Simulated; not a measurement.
# GeI4: a trial structure relaxed, part 2 of 3

Aim: relax GeI4 from this start, structure listed in a database for this formula (Pa-3, No. 205), and see where it ends.

DFT PBE, scalar-relativistic, plane waves, PAW. Earlier steps stand in the parts before.

### 3 Full relaxation

input.yaml: that of step 2 with these lines changed.

```diff
@@ -49,3 +49,3 @@
 kpoints:
-  mp_grid: { grid: [2, 2, 2] }
+  mp_grid: { grid: [4, 4, 4] }
 hamiltonian:
@@ -53,4 +53,3 @@
 scf:
-  occupations: { method: gaussian, width: 0.1 }
-  lower_state_search: "off"
+  occupations: { method: gaussian, width: 0.02 }
 output:
@@ -59 +58,6 @@
   eigenvalues: true
+relax:
+  adjacent_minimum: "off"
+  f_tol: 0.01
+  max_steps: 80
+  cell: { stress_tol: 0.05 }
```

Run with:

```
> dft run input.yaml --threads 4 --pin off --max-ram 10240MiB --backend cpu --events-out ev --progress --plain --runs-dir out
```

The log of the run:

```text
Warning: RAYON_NUM_THREADS=4 ignored (pool sized by the plan → 4); use --threads N
Engine: dft, x86_64-unknown-linux-gnu
Pseudopotentials: kind: paw
Pseudopotential: Ge, paw, valence charge 14, recommended cutoff 420 eV (normal), Ge.paw
Pseudopotential: I, paw, valence charge 17, recommended cutoff 420 eV (normal), I.paw
Functional definition: PBE
  parameter kappa = 0.804
  parameter beta = 0.06672455060314922
  exchange = pbe_x(kappa = kappa, mu = beta*pi^2/3)
  correlation = pbe_c(beta = beta)
Crystal: 40 atoms, lattice volume = 1860.836 Å³
Basis set: ecut = 420 eV, 36377 PW (Γ), exchange–correlation on 180×180×180 points (8 copies of the dense FFT grid, shifted against one another)
Bands: 394, of which v1, the nominal top of the filled ones, is band 328 counted from 1 (327 counted from 0)
Symmetry: 24 space group operations
Space group: Pa-3 (ITA 205), of the structure as read, at distance tolerance 1.2e-4 Å
k-points: 11 of 64
Non-local potential: Ge, projectors of the file, l = 0: 2, l = 1: 2, l = 2: 3, l = 3: 1
Non-local potential: I, projectors of the file, l = 0: 2, l = 1: 2, l = 2: 2, l = 3: 2
PAW form: soft (Blöchl's): semilocal exchange-correlation on the pseudo side does not see the compensation charge
PAW one-centre angular grid: Ge, 590 points (default); XC on 64 Gauss nodes
PAW one-centre angular grid: I, 590 points (default); XC on 64 Gauss nodes
Initial density: superposition of atomic densities (neutral atoms: chi_scale 0, normalization atom), corrected by the library's trained network
Initial wavefunctions: pseudopotential atomic-orbital guess
Functional: x = pbe(κ = 0.804, μ = 0.2195149727645171), c = pbe(β = 0.06672455060314922)
SCF iter   1: F=—  HF=-274783.995030 eV  |F-HF|=—  |Δ(HF+E_count)|=         —  Δρ=7.52e-4  dr2=1.27e-2  ethr=1.77e-3  ⟨swp⟩=6.4  Hψ=16822  notcnv=0  defer=313
preconditioner: auto → Resta (q_TF=auto, 2.293 Å⁻¹)  ε∞=3.0  [insulator: Δε(μ)=2.029 eV  Ē_g=9.860 eV  σ=0.020 eV  W_gap=1.00  n_scr=388 (ndim 8)  ℏωp=13.8 eV  f_vac=0.203  D(μ)=0.00/eV (n_scr^D=0)  ε∞_Penn≈3.0]
SCF iter   2: F=—  HF=-274783.980820 eV  |F-HF|=—  |Δ(HF+E_count)|=   1.42e-2  Δρ=4.35e-4  dr2=2.70e-3  ethr=1.93e-6  ⟨swp⟩=3.0  Hψ=10464  notcnv=0  defer=620
SCF iter   3: F=—  HF=-274783.982619 eV  |F-HF|=—  |Δ(HF+E_count)|=   1.80e-3  Δρ=1.98e-4  dr2=5.45e-4  ethr=4.12e-7  ⟨swp⟩=2.0  Hψ=5016  notcnv=0  defer=620
SCF iter   4: F=—  HF=-274783.983615 eV  |F-HF|=—  |Δ(HF+E_count)|=   9.96e-4  Δρ=4.43e-5  dr2=7.26e-5  ethr=8.30e-8  ⟨swp⟩=2.0  Hψ=5104  notcnv=0  defer=620
SCF iter   5: F=—  HF=-274783.983816 eV  |F-HF|=—  |Δ(HF+E_count)|=   2.00e-4  Δρ=1.25e-5  dr2=6.49e-6  ethr=1.11e-8  ⟨swp⟩=3.0  Hψ=7304  notcnv=0  defer=620
SCF iter   6: F=—  HF=-274783.983818 eV  |F-HF|=—  |Δ(HF+E_count)|=   1.90e-6  Δρ=6.36e-6  dr2=7.20e-7  ethr=9.89e-10  ⟨swp⟩=2.0  Hψ=5544  notcnv=0  defer=620
SCF iter   7: F=-274783.983819 eV  HF=-274783.983819 eV  |F-HF|=1.92e-7  |Δ(HF+E_count)|=   1.10e-6  Δρ=1.94e-6  dr2=9.38e-8  ethr=1.52e-11  ⟨swp⟩=15.1  Hψ=27770  notcnv=0
SCF 1 converged in 7 iterations: F = -274783.983819 eV  dr2 = 9.38e-8
relax step   1: F+E_penalty+E_count = -274783.98381904 eV  Δ(F+E_penalty+E_count) = +0.000e0 eV  max|allowed force component| = 1.462e-1 eV/Å  Δτ_max = 0.0000 Å  P = +0.935 GPa  Ω = 1860.836 Å³  (7 SCF iters, dr2 threshold 1.00e-7 eV, accepted)
[... from here on, the SCF cycles and remarks between the steps are left out ...]
relax step   2: F+E_penalty+E_count = -274784.35276123 eV  Δ(F+E_penalty+E_count) = -3.689e-1 eV  max|allowed force component| = 6.325e-2 eV/Å  Δτ_max = 0.1143 Å  P = -0.056 GPa  Ω = 2043.840 Å³  energy of the carried Pulay correction = -1.648e-2 eV  (7 SCF iters, dr2 threshold 2.19e-6 eV, accepted)
relax step   3: F+E_penalty+E_count = -274784.41442853 eV  Δ(F+E_penalty+E_count) = -6.167e-2 eV  max|allowed force component| = 1.687e-2 eV/Å  Δτ_max = 0.0598 Å  P = +0.017 GPa  Ω = 2126.058 Å³  energy of the carried Pulay correction = -2.339e-2 eV  (7 SCF iters, dr2 threshold 2.50e-7 eV, accepted)
relax step   4: F+E_penalty+E_count = -274784.43042997 eV  Δ(F+E_penalty+E_count) = -1.600e-2 eV  max|allowed force component| = 1.984e-2 eV/Å  Δτ_max = 0.0718 Å  P = -0.003 GPa  Ω = 2193.472 Å³  energy of the carried Pulay correction = -2.885e-2 eV  (9 SCF iters, dr2 threshold 1.78e-8 eV, accepted)
relax step   5: F+E_penalty+E_count = -274784.43184123 eV  Δ(F+E_penalty+E_count) = -1.411e-3 eV  max|allowed force component| = 1.628e-2 eV/Å  Δτ_max = 0.0212 Å  P = +0.005 GPa  Ω = 2199.885 Å³  energy of the carried Pulay correction = -2.936e-2 eV  (7 SCF iters, dr2 threshold 2.46e-8 eV, accepted)
relax step   6: F+E_penalty+E_count = -274784.42716199 eV  Δ(F+E_penalty+E_count) = +4.679e-3 eV  max|allowed force component| = 2.795e-2 eV/Å  Δτ_max = 0.0236 Å  P = -0.022 GPa  Ω = 2209.210 Å³  energy of the carried Pulay correction = -3.010e-2 eV  (8 SCF iters, dr2 threshold 1.66e-8 eV, rejected (line search))
relax step   7: F+E_penalty+E_count = -274784.43249042 eV  Δ(F+E_penalty+E_count) = -6.492e-4 eV  max|allowed force component| = 9.903e-4 eV/Å  Δτ_max = 0.0118 Å  P = +0.001 GPa  Ω = 2201.760 Å³  energy of the carried Pulay correction = -2.951e-2 eV  (9 SCF iters, accepted)
relax step   8: F+E_penalty+E_count = -274784.43261576 eV  Δ(F+E_penalty+E_count) = -1.253e-4 eV  max|allowed force component| = 2.886e-3 eV/Å  Δτ_max = 0.0170 Å  P = -0.004 GPa  Ω = 2204.623 Å³  energy of the carried Pulay correction = -2.973e-2 eV  (9 SCF iters, accepted)
relax step   9: F+E_penalty+E_count = -274784.46610499 eV  Δ(F+E_penalty+E_count) = -3.349e-2 eV  max|allowed force component| = 2.886e-3 eV/Å  Δτ_max = 0.0000 Å  P = +0.013 GPa  Ω = 2204.623 Å³  stress off target by 1.29e-2 GPa  SCF on the basis re-selected at this cell (its energy is not comparable with the rows above)  (11 SCF iters)
basis re-selected at this cell: Δ(F+E_penalty+E_count) = -3.349e-2 eV, ΔP = +0.017 GPa vs the last step (what re-selecting the basis moved, of the pressure what is left beyond the Pulay correction that the steps carried, after the strain that the cell walked since its last selection, with what the two solves' SCF thresholds leave and, on support functions, any second-order correction that the steps lacked; it is no measure of the basis error at this ecutwfc). This SCF's stress stands 1.29e-2 GPa from its target on what of the cell is left free (relax.cell.stress_tol is 5.00e-2 GPa) and its largest allowed force component is 2.89e-3 eV/Å (relax.f_tol is 1.00e-2 eV/Å): within both
SCF converged after 11 iterations
Free energy (F): -274784.466105 eV
Harris-Foulkes:  -274784.466105 eV  (|F-HF|=1.16e-10)
Internal energy: -274784.466105 eV  (E = F + TS)
E sigma→0 (E₀):  -274784.466105 eV
Fermi energy:    2.083137 eV
--- Per-component energies (eV) ---
  E_band       = -16192.614282
  E_kinetic    = 6895.153222
  E_local      = -107734.151765  (includes V_loc(G=0)·N_el)
  E_nonlocal   = 438.803133
  E_hartree    = 52308.520894
  E_xc         = -4671.982996
  E_vxc        = -4588.473375  (∫ρ·V_xc dr)
  E_paw        = -170273.544100  (= ΣΔE_a)
  E_vpaw       = -15820.989135  (= ΣTr[D̂ρ^β])
  E_aug_tail   = 0.002173  (compensation charges beyond the density's cutoff)
  E_ewald      = -51747.266667
  E_smearing   = -0.000000  (= −TS)
  E_closure    = 0.000000  (closes the sum)
  Σ components = -274784.466105   (vs F -274784.466105, Δ=0.00e0)
--- Forces (eV/Å), atoms counted from 1 ---
  atom   1  Ge    -0.00288643    -0.00288643    -0.00288643
  atom   2  Ge     0.00288643     0.00288643    -0.00288643
  atom   3  Ge    -0.00288643     0.00288643     0.00288643
  atom   4  Ge     0.00288643    -0.00288643     0.00288643
  atom   5  Ge     0.00288643     0.00288643     0.00288643
  atom   6  Ge    -0.00288643    -0.00288643     0.00288643
  atom   7  Ge     0.00288643    -0.00288643    -0.00288643
  atom   8  Ge    -0.00288643     0.00288643    -0.00288643
  atom   9  I      0.00011188     0.00011188     0.00011188
  atom  10  I     -0.00011188    -0.00011188     0.00011188
  atom  11  I      0.00011188    -0.00011188    -0.00011188
  atom  12  I     -0.00011188     0.00011188    -0.00011188
  atom  13  I     -0.00011188    -0.00011188    -0.00011188
  atom  14  I      0.00011188     0.00011188    -0.00011188
  atom  15  I     -0.00011188     0.00011188     0.00011188
  atom  16  I      0.00011188    -0.00011188     0.00011188
  atom  17  I      0.00153618     0.00157032    -0.00078301
  atom  18  I     -0.00078301     0.00153618     0.00157032
  atom  19  I      0.00157032    -0.00078301     0.00153618
  atom  20  I     -0.00157032     0.00078301     0.00153618
  atom  21  I     -0.00078301    -0.00153618    -0.00157032
  atom  22  I     -0.00157032    -0.00078301    -0.00153618
  atom  23  I      0.00078301    -0.00153618     0.00157032
  atom  24  I      0.00078301     0.00153618    -0.00157032
  atom  25  I      0.00157032     0.00078301    -0.00153618
  atom  26  I      0.00153618    -0.00157032     0.00078301
  atom  27  I     -0.00153618     0.00157032     0.00078301
  atom  28  I     -0.00153618    -0.00157032    -0.00078301
  atom  29  I     -0.00153618    -0.00157032     0.00078301
  atom  30  I      0.00078301    -0.00153618    -0.00157032
  atom  31  I     -0.00157032     0.00078301    -0.00153618
  atom  32  I      0.00157032    -0.00078301    -0.00153618
  atom  33  I      0.00078301     0.00153618     0.00157032
  atom  34  I      0.00157032     0.00078301     0.00153618
  atom  35  I     -0.00078301     0.00153618    -0.00157032
  atom  36  I     -0.00078301    -0.00153618     0.00157032
  atom  37  I     -0.00157032    -0.00078301     0.00153618
  atom  38  I     -0.00153618     0.00157032    -0.00078301
  atom  39  I      0.00153618    -0.00157032    -0.00078301
  atom  40  I      0.00153618     0.00157032     0.00078301
  max |Σ_I F_I| component: 2.17e-18 eV/Å
--- Stress (GPa, compression-positive) ---
        0.012922      -0.000000      -0.000000
       -0.000000       0.012922       0.000000
       -0.000000       0.000000       0.012922
  P = ⅓ Tr σ = 0.0129 GPa (0.129 kbar)
--- Band table (eV; the first three rows and the last of 11) ---
  k-point 0: bands = ["-42.6211", "-42.6211", "-42.6211", "-42.6210", "-42.6210", "-42.6210", "-42.6210", "-42.6210", "-42.6206", "-42.6206", "-42.6206", "-42.6206", "-42.6206", "-42.6206", "-42.6206", "-42.6206", "-42.6206", "-42.6206", "-42.6205", "-42.6205", "-42.6205", "-42.6205", "-42.6205", "-42.6205", "-42.5836", "-42.5836", "-42.5836", "-42.5836", "-42.5836", "-42.5836", "-42.5836", "-42.5836", "-42.5354", "-42.5354", "-42.5354", "-42.5354", "-42.5354", "-42.5354", "-42.5354", "-42.5354", "-42.5354", "-42.5354", "-42.5354", "-42.5354", "-42.5354", "-42.5354", "-42.5354", "-42.5354", "-42.5353", "-42.5353", "-42.5353", "-42.5353", "-42.5353", "-42.5353", "-42.5353", "-42.5353", "-42.5318", "-42.5318", "-42.5318", "-42.5318", "-42.5318", "-42.5318", "-42.5318", "-42.5318", "-42.5318", "-42.5318", "-42.5318", "-42.5318", "-42.5318", "-42.5318", "-42.5318", "-42.5318", "-42.5317", "-42.5317", "-42.5317", "-42.5317", "-42.5317", "-42.5317", "-42.5317", "-42.5317", "-42.4930", "-42.4930", "-42.4930", "-42.4930", "-42.4930", "-42.4930", "-42.4930", "-42.4930", "-42.4930", "-42.4930", "-42.4930", "-42.4930", "-42.4930", "-42.4930", "-42.4930", "-42.4930", "-42.2964", "-42.2964", "-42.2964", "-42.2964", "-42.2964", "-42.2964", "-42.2964", "-42.2964", "-42.2964", "-42.2964", "-42.2964", "-42.2964", "-42.2964", "-42.2964", "-42.2963", "-42.2963", "-42.2963", "-42.2963", "-42.2963", "-42.2963", "-42.2963", "-42.2963", "-42.2963", "-42.2963", "-42.2963", "-42.2963", "-42.2963", "-42.2963", "-42.2963", "-42.2963", "-42.2963", "-42.2963", "-42.2963", "-42.2963", "-42.2963", "-42.2963", "-42.2963", "-42.2963", "-42.2963", "-42.2963", "-42.2963", "-42.2963", "-42.2963", "-42.2963", "-42.2963", "-42.2963", "-42.2963", "-42.2963", "-42.2483", "-42.2483", "-42.2483", "-42.2483", "-42.2483", "-42.2483", "-42.2483", "-42.2483", "-42.2483", "-42.2483", "-42.2483", "-42.2483", "-42.2483", "-42.2483", "-42.2483", "-42.2483", "-23.3157", "-23.3157", "-23.3157", "-23.3157", "-23.3157", "-23.3157", "-23.3157", "-23.3157", "-23.3157", "-23.3157", "-23.3157", "-23.3157", "-23.3157", "-23.3157", "-23.3157", "-23.3157", "-23.3146", "-23.3146", "-23.3146", "-23.3146", "-23.3146", "-23.3146", "-23.3146", "-23.3146", "-23.2886", "-23.2886", "-23.2886", "-23.2886", "-23.2886", "-23.2886", "-23.2886", "-23.2886", "-23.2886", "-23.2886", "-23.2886", "-23.2886", "-23.2886", "-23.2886", "-23.2886", "-23.2886", "-11.0616", "-10.9915", "-10.9915", "-10.9915", "-10.9781", "-10.9781", "-10.9781", "-10.9744", "-10.0677", "-10.0677", "-10.0677", "-10.0413", "-10.0413", "-10.0413", "-10.0195", "-9.9944", "-9.9944", "-9.9944", "-9.9902", "-9.9902", "-9.9721", "-9.9721", "-9.9721", "-9.9645", "-9.9645", "-9.9622", "-9.9622", "-9.9622", "-9.9403", "-9.9403", "-9.9403", "-9.9340", "-5.8750", "-5.7616", "-5.7616", "-5.7616", "-5.7500", "-5.7331", "-5.7331", "-5.7331", "-1.7623", "-1.7623", "-1.7623", "-1.6974", "-1.6741", "-1.6741", "-1.6741", "-1.6554", "-1.5827", "-1.5827", "-1.5827", "-1.5622", "-1.5622", "-1.5582", "-1.5582", "-1.5582", "-1.5142", "-1.5142", "-1.5142", "-1.4979", "-1.4979", "-1.4439", "-1.4439", "-1.4439", "-0.0440", "-0.0440", "-0.0440", "0.0972", "0.0972", "0.1010", "0.1010", "0.1010", "0.1624", "0.1624", "0.1624", "0.1765", "0.1765", "0.1765", "0.2081", "0.2081", "0.3245", "0.3373", "0.3373", "0.3373", "0.3936", "0.3936", "0.3936", "0.4874", "0.4874", "0.4874", "0.5458", "0.5458", "0.6287", "0.6287", "0.6287", "0.6878", "0.6878", "0.6922", "0.6922", "0.6922", "0.7201", "0.7219", "0.7510", "0.7510", "0.7510", "0.8496", "0.8671", "0.8671", "0.8671", "0.9397", "0.9397", "0.9397", "0.9829", "0.9829", "0.9829", "1.0373", "1.0373", "1.0373", "1.0655", "1.0655", "1.0869", "1.0869", "1.0869", "1.0917", "1.0917", "1.1086", "1.1086", "1.1086", "3.0537", "3.1675", "3.1675", "3.1675", "3.1942", "3.1942", "3.1942", "3.1963", "5.3839", "5.5319", "5.5319", "5.6076", "5.6076", "5.6076", "5.6257", "5.6257", "5.6257", "5.6830", "5.7555", "5.7555", "5.7555", "5.8012", "5.8012", "5.8475", "5.8475", "5.8475", "6.0226", "6.0226", "6.0226", "6.0316", "6.0316", "6.0316", "6.5477", "7.8180", "7.8180", "7.8180", "7.8334", "7.8334", "7.8334", "7.9561", "7.9561", "7.9561", "8.1769", "8.1769", "8.1769", "8.2669", "8.3806", "8.3806", "8.3806", "8.4028", "8.4028", "8.4691", "8.4691", "8.4691", "8.6232", "8.6232", "8.6232", "8.6341", "8.6459", "8.6459", "8.7985", "8.7985", "8.7985", "8.8639", "8.8639", "8.8639"]
[... 3 lines left out ...]
--- Relaxed structure (8 steps of the walk, 7 accepted, 1 SCFs on fresh bases) ---
  F+E_penalty+E_count = -274784.46610499 eV   max|allowed force component| = 2.886e-3 eV/Å   (the final SCF, on the basis selected at the relaxed cell)
  cell:  # Å, volume = 2204.6235 Å³
    - [13.015019053133944, 2.4074124304840445e-35, -1.1234591342258874e-34]
    - [-7.141990210435998e-34, 13.015019053133944, 4.454607850153659e-51]
    - [-1.1395085504291144e-33, 0.0, 13.015019053133944]
  atoms:
    - { symbol: Ge, position: [0.13645747601443145, 0.13645747601443145, 0.13645747601443145] }
    - { symbol: Ge, position: [0.3635425239855685, 0.8635425239855685, 0.6364574760144315] }
    - { symbol: Ge, position: [0.6364574760144315, 0.3635425239855685, 0.8635425239855685] }
    - { symbol: Ge, position: [0.8635425239855685, 0.6364574760144315, 0.3635425239855685] }
    - { symbol: Ge, position: [0.8635425239855685, 0.8635425239855685, 0.8635425239855685] }
    - { symbol: Ge, position: [0.6364574760144315, 0.13645747601443145, 0.3635425239855685] }
    - { symbol: Ge, position: [0.3635425239855685, 0.6364574760144315, 0.13645747601443145] }
    - { symbol: Ge, position: [0.13645747601443145, 0.3635425239855685, 0.6364574760144315] }
    - { symbol: I, position: [0.24887265139558593, 0.24887265139558593, 0.24887265139558593] }
    - { symbol: I, position: [0.25112734860441416, 0.751127348604414, 0.7488726513955861] }
    - { symbol: I, position: [0.7488726513955861, 0.25112734860441416, 0.751127348604414] }
    - { symbol: I, position: [0.751127348604414, 0.7488726513955861, 0.25112734860441416] }
    - { symbol: I, position: [0.751127348604414, 0.751127348604414, 0.751127348604414] }
    - { symbol: I, position: [0.7488726513955861, 0.24887265139558593, 0.25112734860441416] }
    - { symbol: I, position: [0.25112734860441416, 0.7488726513955861, 0.24887265139558593] }
    - { symbol: I, position: [0.24887265139558593, 0.25112734860441416, 0.7488726513955861] }
    - { symbol: I, position: [0.039093578543046736, 0.008724587736762534, 0.24851485051352987] }
    - { symbol: I, position: [0.24851485051352987, 0.039093578543046736, 0.008724587736762534] }
    - { symbol: I, position: [0.008724587736762535, 0.24851485051352987, 0.039093578543046736] }
    - { symbol: I, position: [0.4912754122632375, 0.7514851494864703, 0.5390935785430468] }
    - { symbol: I, position: [0.74851485051353, 0.46090642145695326, 0.9912754122632376] }
    - { symbol: I, position: [0.9912754122632376, 0.74851485051353, 0.46090642145695326] }
    - { symbol: I, position: [0.2514851494864702, 0.9609064214569534, 0.5087245877367625] }
    - { symbol: I, position: [0.7514851494864703, 0.5390935785430468, 0.4912754122632375] }
    - { symbol: I, position: [0.5087245877367625, 0.2514851494864702, 0.9609064214569534] }
    - { symbol: I, position: [0.5390935785430468, 0.4912754122632375, 0.7514851494864703] }
    - { symbol: I, position: [0.9609064214569534, 0.5087245877367625, 0.2514851494864702] }
    - { symbol: I, position: [0.46090642145695326, 0.9912754122632376, 0.74851485051353] }
    - { symbol: I, position: [0.9609064214569534, 0.9912754122632376, 0.7514851494864703] }
    - { symbol: I, position: [0.7514851494864703, 0.9609064214569534, 0.9912754122632376] }
    - { symbol: I, position: [0.9912754122632376, 0.7514851494864703, 0.9609064214569534] }
    - { symbol: I, position: [0.5087245877367625, 0.24851485051352987, 0.46090642145695326] }
    - { symbol: I, position: [0.2514851494864702, 0.5390935785430468, 0.008724587736762534] }
    - { symbol: I, position: [0.008724587736762535, 0.2514851494864702, 0.5390935785430468] }
    - { symbol: I, position: [0.74851485051353, 0.039093578543046736, 0.4912754122632375] }
    - { symbol: I, position: [0.24851485051352987, 0.46090642145695326, 0.5087245877367625] }
    - { symbol: I, position: [0.4912754122632375, 0.74851485051353, 0.039093578543046736] }
    - { symbol: I, position: [0.46090642145695326, 0.5087245877367625, 0.24851485051352987] }
    - { symbol: I, position: [0.039093578543046736, 0.4912754122632375, 0.74851485051353] }
    - { symbol: I, position: [0.5390935785430468, 0.008724587736762535, 0.2514851494864702] }
```

Run time: 20 min. Hardware: 4 threads of Intel Xeon 6975P-C (Granite Rapids), shared host; peak memory 7.7 GiB.

Step by step:

```csv
step,E - E(step 1) (eV/cell),largest force component (eV/Å),pressure (GPa),volume (Å³)
1,0.0000,0.1462,0.94,1860.84
2,-0.3689,0.0633,-0.06,2043.84
3,-0.4306,0.0169,0.02,2126.06
4,-0.4466,0.0198,0.00,2193.47
5,-0.4480,0.0163,0.01,2199.88
6,-0.4433,0.0279,-0.02,2209.21
7,-0.4487,0.0010,0.00,2201.76
8,-0.4488,0.0029,0.00,2204.62
9,-0.4823,0.0029,0.01,2204.62
```

Step 1 is the start. Step 9 repeats the geometry before it on a plane-wave basis chosen anew for that cell, so its energy need not be comparable with the rows above. Step 6 was tried and not accepted.

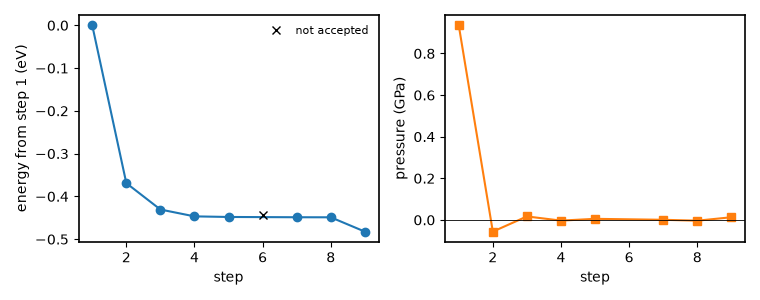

Energy and pressure along the relaxation.

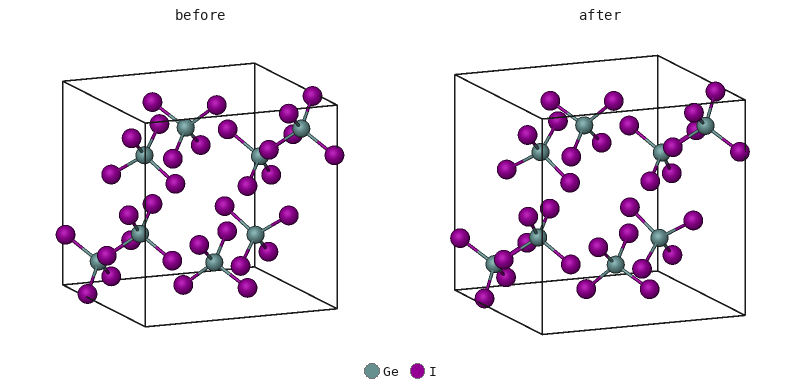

The structure before (left) and after (right) the relaxation, drawn at the same scale.

|  | before | after | change |
| --- | --- | --- | --- |
| a (Å) | 12.300 | 13.015 | +5.8 % |
| b (Å) | 12.300 | 13.015 | +5.8 % |
| c (Å) | 12.300 | 13.015 | +5.8 % |
| volume (Å³/atom) | 46.52 | 55.12 | +18.5 % |
| shortest distance (Å) | 2.512 | 2.534 | +0.9 % |
| space group (0.01 Å) | Pa-3 | Pa-3 | same |

The end holds layers, chains or molecules that no bond joins, and this functional has no dispersion term, so the space between them comes out too large.

The run keeps the 24 symmetry operations of the start, so it could not have lowered the symmetry.

(Part 2 of 3 ends here.)
